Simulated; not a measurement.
# Cs_Zn (+1) in a 54-atom cell of ZnS (F-43m), part 2 of 2

Aim: the structure, spin and electronic states of Cs_Zn in ZnS (F-43m) with charge +1. The model is a cell of 54 host atoms with 1 Zn taken out and 1 Cs put in.

Plane-wave PAW DFT, r2SCAN; relaxation and single points of a defect supercell at fixed charge in a uniform background.

So far: The starting structure; Relaxation, r2SCAN.

### Step 2. Relaxation, r2SCAN (continued)

Level of this step: plane-wave PAW DFT, r2SCAN; relaxation of all atoms of a defect supercell at fixed charge in a uniform background; PAW set soft_1.

Step by step:

| step | energy less that of the first step (eV) | largest force component (eV/Å) |
| --- | --- | --- |
| 1 | 0.0000 | 4.2466 |
| 2 | -4.0082 | 3.0940 |
| 3 | -6.0243 | 2.0879 |
| 4 | -7.0850 | 1.0594 |
| 5 | -7.5245 | 0.3357 |
| 6 | -7.6987 | 0.1942 |
| 7 | -7.8242 | 0.2277 |
| 8 | -7.9592 | 0.3362 |
| 9 | -8.2112 | 0.4049 |
| 10 | -8.4394 | 0.3676 |
| 11 | -8.5961 | 0.2831 |
| 12 | -8.6828 | 0.3042 |
| 13 | -8.7392 | 0.1168 |
| 14 | -8.7475 | 0.1775 |
| 15 | -8.7677 | 0.0346 |
| 16 | -8.7649 | 0.0686 |
| 17 | -8.7692 | 0.0090 |

Relaxation step 16 was tried and not accepted.

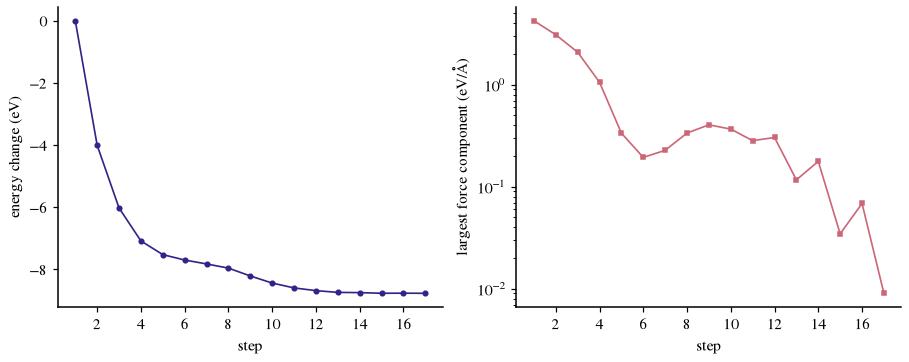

Energy and largest force along the relaxation.

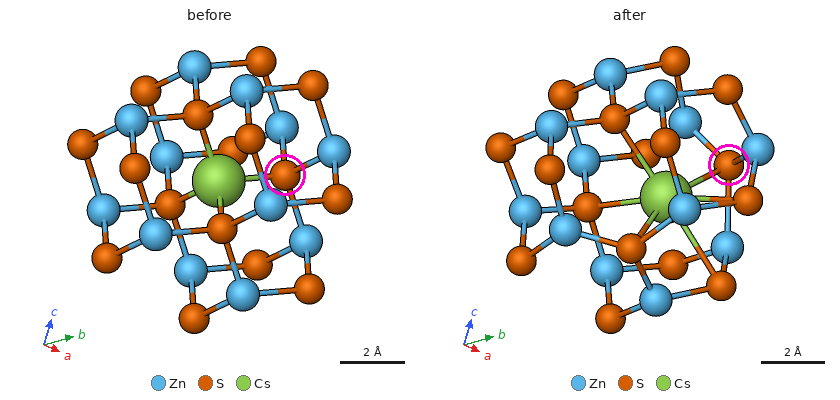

Before and after: the atoms that start within 5 Å of the centre. S28, which moves most, is ringed if it is among them.

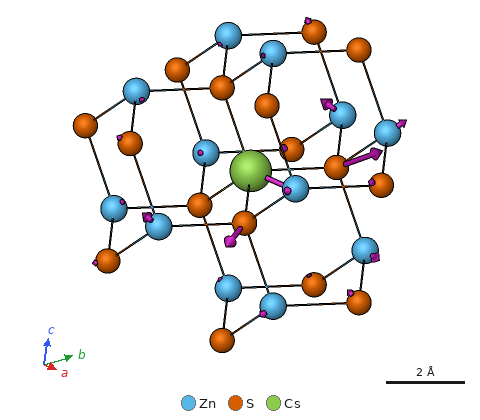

Displacements in the relaxation from the typed sites near the centre, scaled, the mean shift taken out; the longest in the cell stands for 1.28 Å.

The atoms that moved most (Å, from the sites as typed, ahead of the random displacement, the mean shift of all atoms taken out):

| atom | dx | dy | dz | length |
| --- | --- | --- | --- | --- |
| S28 | 0.890 | -0.878 | 0.269 | 1.279 |
| Cs47 | 0.148 | -0.128 | 1.049 | 1.067 |
| S40 | -0.671 | 0.680 | 0.282 | 0.996 |
| Zn35 | 0.042 | -0.054 | -0.558 | 0.562 |
| S16 | -0.269 | 0.285 | 0.274 | 0.477 |
| Zn5 | 0.052 | -0.051 | -0.387 | 0.394 |
| Zn51 | 0.007 | -0.304 | 0.122 | 0.327 |
| Zn53 | 0.293 | -0.024 | 0.123 | 0.319 |

The largest force component ends at 0.0090 eV/Å, within the tolerance of 0.02 eV/Å. The energy fell by 8.77 eV, counted from the randomly displaced start.

Neighbours of Cs47 at the end:

| atom | distance (Å) |
| --- | --- |
| S28 | 3.015 |
| S24 | 3.081 |
| S22 | 3.081 |
| S40 | 3.111 |
| Zn53 | 3.348 |
| S46 | 3.354 |
| S44 | 3.364 |
| Zn51 | 3.374 |

Among the atoms that came to bonding distance: S28–S16 2.17 Å (from 3.81).

### Step 3. Single point on the relaxed structure

The relaxed structure is kept and the sampling changed to a 2×2×2 shifted mesh. This run also reports how far each state near the gap is spread.

The sampling is now a 2×2×2 shifted mesh.

File qp1.point/input.yaml:

```yaml
crystal:
  checkpoint: "../qp1.relax.run"
  host: checkpoint
total_charge: 1
basis:
  ecutwfc: 500
  xc_grid: 2
hamiltonian:
  xc: r2scan
  pseudopotentials: { kind: paw, paw: { folder: soft_1 } }
kpoints:
  mp_grid: { grid: [2, 2, 2], shift: [0.5, 0.5, 0.5] }
scf:
  occupations: { method: fermi_dirac, width: 0.01 }
  max_iter: 80
output:
  forces: true
  eigenvalues: true
  charged_corrections:
    epsilon: 6.09
    static_epsilon: 9.21
    defect_position: [0.666667, 0.333333, 0.666667]
  eigenstates: { localisation: true }
  populations: true
  band_densities: [{ bands: [v1, v1] }, { bands: [c1, c1] }]
  write_density: true
  write_potential: true
  volumetric_format: npy
checkpoint:
  read: "../qp1.relax.run"
  write: "../qp1.point.run"
  compress: false
  write_wavefunctions: false
  write_every: 100000
```

Run with:

```sh
$ dft run input.yaml --threads 4 --pin off --max-ram 15073MiB --backend cpu --events-out ev --progress --plain --runs-dir out
```

Numbers of over 12 decimals in the logs are rounded to 6 here.

The program printed:

```text
[...]
crystal.checkpoint: the structure is that of <dir>, a `relax` run, at its step 17: its result, under r2scan at a charge of 1 e; 54 atoms read, 0 with a starting moment; crystal.structure_sha256 for this input is
[...]
Crystal: 54 atoms, lattice volume = 1057.178 Å³
Basis set: ecut = 500 eV, 26813 PW (Γ), exchange–correlation on 180×180×180 points (8 copies of the dense FFT grid, shifted against one another)
Bands: 295, of which v1, the nominal top of the filled ones, is band 241 counted from 1 (240 counted from 0)
Symmetry: 1 space group operations
[...]
k-points: 4 of 8 (time reversal used)
[...]
Stability of the state it starts from, as read at its close in the unpolarized treatment: not read negative (Ritz values of 1 − χ₀K, real part plus size of imaginary part, from 1.0 to 1.1, by its mixing steps under no symmetry)
[...]
SCF iter   9: F=-116666.552648 eV  HF=-116666.552648 eV  |F-HF|=3.38e-9  |Δ(HF+E_count)|=   3.29e-8  Δρ=1.35e-6  dr2=2.42e-8  dr2_τ=6.89e-10  ethr=2.07e-11  ⟨swp⟩=11.0  Hψ=8523  notcnv=0
SCF 1 converged in 9 iterations: F = -116666.552648 eV  dr2 = 2.42e-8
[...]
SCF converged after 9 iterations
Free energy (F): -116666.552648 eV
[...]
Internal energy: -116666.552648 eV  (E = F + TS)
E sigma→0 (E₀):  -116666.552648 eV
Fermi energy:    6.995219 eV
[...]
--- Forces (eV/Å), atoms counted from 1 ---
  atom   1  Zn     0.02532511     0.01802353     0.02167399
  atom   2  S     -0.02679943     0.04452563    -0.03519169
  [... 2 atoms left out ...]
  atom   5  Zn     0.04515151    -0.02072070     0.05245546
  [... 16 atoms left out ...]
  atom  22  S      0.01206229     0.00235349    -0.01821580
  [... 1 atom left out ...]
  atom  24  S     -0.02642740    -0.00253824    -0.01909931
  atom  25  Zn     0.01378469     0.00832973     0.03532952
  [... 2 atoms left out ...]
  atom  28  S      0.23385328    -0.26034590     0.02112838
  atom  29  Zn     0.02833468     0.02513825     0.03058863
  [... 7 atoms left out ...]
  atom  37  Zn     0.00756979     0.01755093     0.03278539
  [... 2 atoms left out ...]
  atom  40  S     -0.03154221    -0.01622395     0.05473880
  atom  41  Zn     0.02415433     0.04193073     0.03621883
  [... 5 atoms left out ...]
  atom  47  Cs     0.04628358    -0.07151103    -0.15509838
  [... 7 atoms left out ...]
  max |Σ_I F_I| component: 8.04e-4 eV/Å
--- Charged-cell corrections in eV (Makov–Payne, q = +1.000 e, ε = 6.090 of the electrons, 9.210 with the ions) ---
[...]
E_corr1          = +0.335193  (monopole, q²α_M/2εL)
  F Makov-Payne    = n/a  (the rows are of the electrons' constant alone; dft place-levels tells what screens the charge)
[...]
--- Band table (eV) ---
[...]
[... further k-points left out ...]
--- Löwdin populations: 54 sites ---
  site symbol       q [e]
     0     Zn     10.6695
     1      S      7.1102
  [... 2 atoms left out ...]
     4     Zn     10.6916
  [... 16 atoms left out ...]
    21      S      7.1425
  [... 1 atom left out ...]
    23      S      7.1431
    24     Zn     10.6662
  [... 2 atoms left out ...]
    27      S      6.6166
    28     Zn     10.6668
  [... 7 atoms left out ...]
    36     Zn     10.6663
  [... 2 atoms left out ...]
    39      S      7.1233
    40     Zn     10.6662
  [... 5 atoms left out ...]
    46     Cs      8.2657
  [... 7 atoms left out ...]
  spilling = 0.010599 (of n_electrons = 482.000000)
--- Band densities, each state counted as filled ---
  window                                       electrons  max residual (eV)  cut levels
  bands: [v1, v1]                               2.000000             2.1e-9           0
  bands: [c1, c1]                               2.000000             3.5e-4           0
```

Run time: 4.2 min. Hardware: 4 threads of Arm Neoverse V1, shared host; peak memory 7.1 GiB; 16 min of CPU time.

In the SCF lines HF is the Harris–Foulkes energy and dr2 the Hartree energy of the density residual, in eV; the loop may stop once dr2 is under the threshold and the program's other checks hold. Hψ counts applications of the Hamiltonian.

Under r2SCAN at a 2×2×2 shifted mesh the largest force component on this structure is 0.29 eV/Å, so it isn't at rest in these settings.

States next to the filling edge at the first k-point, on the run's own zero (eigenstates.tsv). The participation number counts the atoms that a state is spread over, of 54; bands count from 0.

| spin | band | energy (eV) | occupation | participation | largest share on | share |
| --- | --- | --- | --- | --- | --- | --- |
| both | 235 | 5.260 | 2.00 | 25.8 | S40 | 0.13 |
| both | 236 | 5.340 | 2.00 | 34.1 | S22 | 0.07 |
| both | 237 | 5.489 | 2.00 | 25.7 | S24 | 0.09 |
| both | 238 | 5.660 | 2.00 | 8.1 | S22 | 0.32 |
| both | 239 | 5.697 | 2.00 | 33.2 | S22 | 0.08 |
| both | 240 | 5.868 | 2.00 | 13.0 | S24 | 0.23 |
| both | 241 | 8.447 | 0.00 | 4.8 | S16 | 0.32 |
| both | 242 | 8.918 | 0.00 | 50.2 | Zn53 | 0.03 |
| both | 243 | 9.550 | 0.00 | 33.8 | Zn51 | 0.07 |
| both | 244 | 9.647 | 0.00 | 38.5 | Zn35 | 0.06 |
| both | 245 | 9.734 | 0.00 | 39.3 | Zn9 | 0.05 |

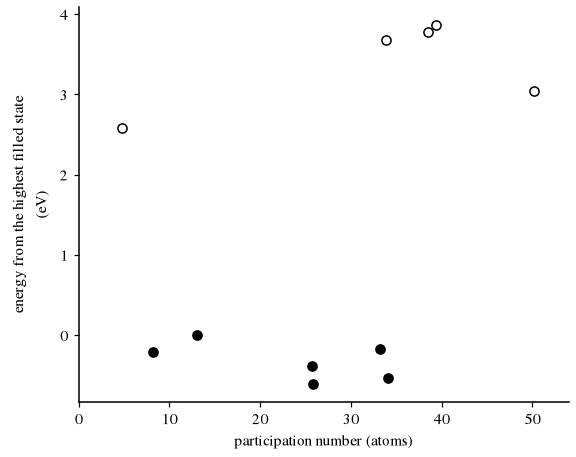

States next to the filling edge at the first k-point: energy against spread. Filled marks are occupied, open marks empty.

Under r2SCAN at the first k-point of a 2×2×2 shifted mesh, the highest filled state is spread over 13 of 54 atoms, and the lowest empty one, 2.58 eV above it, is spread over 5 of 54 atoms.

Valence electrons by atom (Löwdin), nearest atoms first, with the excess over far atoms of the same element, which can also hold differences between inequivalent host sites (the log counts sites from 0):

| atom | distance from the centre (Å) | electrons | excess |
| --- | --- | --- | --- |
| Cs47 | 1.07 | 8.266 | - |
| S22 | 2.33 | 7.142 | 0.069 |
| S24 | 2.35 | 7.143 | 0.070 |
| S40 | 3.29 | 7.123 | 0.050 |
| S28 | 3.55 | 6.617 | -0.456 |
| Zn41 | 3.71 | 10.666 | -0.004 |
| Zn37 | 3.72 | 10.666 | -0.004 |
| Zn29 | 3.73 | 10.667 | -0.004 |

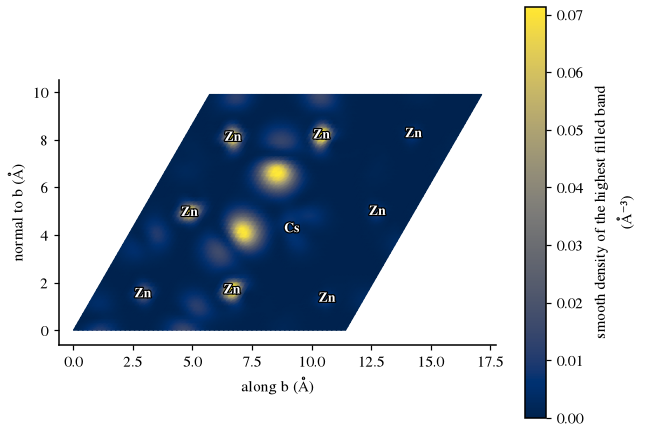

Smooth density of the highest filled band in the bc plane at fractional x = 0.667, through the centre, with atoms of Zn and Cs within 0.45 Å of it.

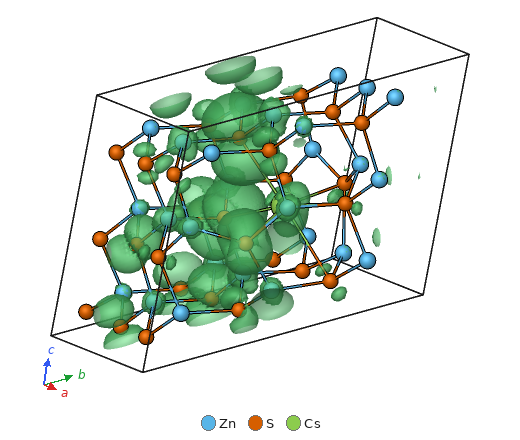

Surface of smooth density of the highest filled band = 0.0052 Å⁻³, which holds about 70 % of the integral of its size.

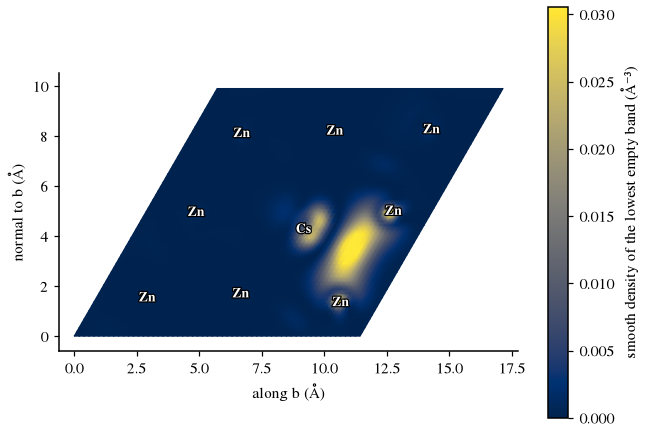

Smooth density of the lowest empty band in the bc plane at fractional x = 0.667, through the centre, with atoms of Zn and Cs within 0.45 Å of it.

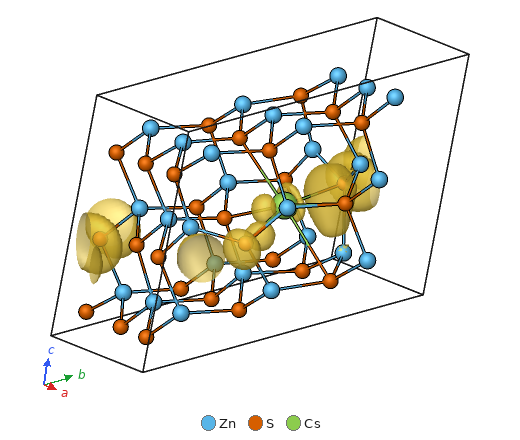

Surface of smooth density of the lowest empty band = 0.017 Å⁻³, which holds about 70 % of the integral of its size.

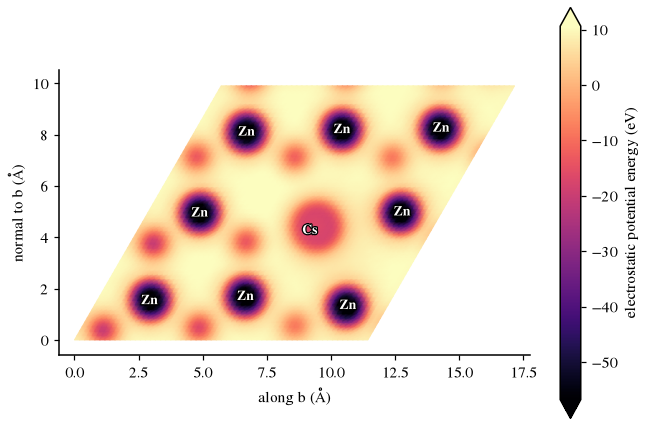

Electrostatic potential energy in the bc plane at fractional x = 0.667, through the centre, with atoms of Zn and Cs within 0.45 Å of it. With pseudopotentials it is smooth inside the atoms' cores, unlike the true potential.

From the caveats of place-levels on the r2SCAN run of this state at a 2×2×2 shifted mesh, each cut to its opening words:

- charge +1: it parts from the run at its places by a charge that spreads by about 2 Å along one vector (1.6 Å or more is wide), by the spins about the atoms, where the [...]
- charge +1: its alignment with the host at atomic sites is doubtful: the mean over the far sites moves by -0.0805 eV from their farther parts to their nearer, more than [...]
- charge +1: the host's ions (past the first shell or, of a walk that freed a part, those that it held) aren't shown at rest: they stand up to 0.600 Å off their sites, 1.44 [...]

### Step 4. What came out

- charge: +1
- total moment: none, the run has no spin polarisation
- energy gained in the first finished relaxation of this state as set up: 8.77 eV, from the randomly displaced start
- largest displacement from the ideal sites: 1.28 Å
- neighbours of Cs47: S 3.01, S 3.08, S 3.08, S 3.11, Zn 3.35, S 3.35, S 3.36, Zn 3.37 Å
- move of Cs47 off its site: 1.07 Å
- highest filled state at the first k-point: spread over 13 of 54 atoms
- lowest empty state at the first k-point: 2.58 eV above it, spread over 5 of 54 atoms

At charge +1 the cell relaxes by 8.77 eV from its start (a figure that depends in part on that start) in its first finished relaxation; after the last one (r2SCAN) atoms stand up to 1.28 Å from the ideal sites; at the first k-point the highest filled state is spread over 13 of 54 atoms and the lowest empty one lies 2.58 eV above it. place-levels (r2SCAN) holds charge +1 at 0 μB (lowest) and 2 μB (0.85 eV over the lowest), and puts (+1/0) at 1.05 eV (no change of the lowest state) above the valence top, with a gap of 2.70 eV. The energy fell by 8.769 eV from the randomly displaced start; against the sites as typed, S28 ends farthest off, by 1.28 Å, once the mean shift is taken out. Cs47 ends 1.07 Å from where it was put, so the defect's name tells the start alone. Atoms in the farther half of the cell moved by 0.10 Å (median): the host may distort by itself, the coarse k-points may move its atoms, or the cell is too small for the defect's strain, so these moves and energies may not be those of an isolated defect. Against a neutral run at the same places, place-levels reads the difference in charge as wide (1.95 Å where it is widest against the cell, wide from 1.62 Å); the carrier so read can be that of either run. Limits: r2SCAN makes the gap too small and tends to spread out bound carriers; spin–orbit coupling, which can matter with heavy atoms, is left out; force components of up to 0.29 eV/Å remain in a run at the final settings.

[Logs are printed without paths, hosts, clocks, repeated set-up lines and the standing remarks that a program may print on its own settings, such as how far it seeks lower states.]

[Hosts, paths, dates, database ids (printed as entryN), source tags and the programs' standing remarks are cut or masked in the printed files.]

[A defect's name tells the site on which it was built; relaxed atoms can leave that site.]

[For some hosts the program warned that the k-mesh of the response run may be too coarse for force constants and the static dielectric constant; such warnings are not shown here.]
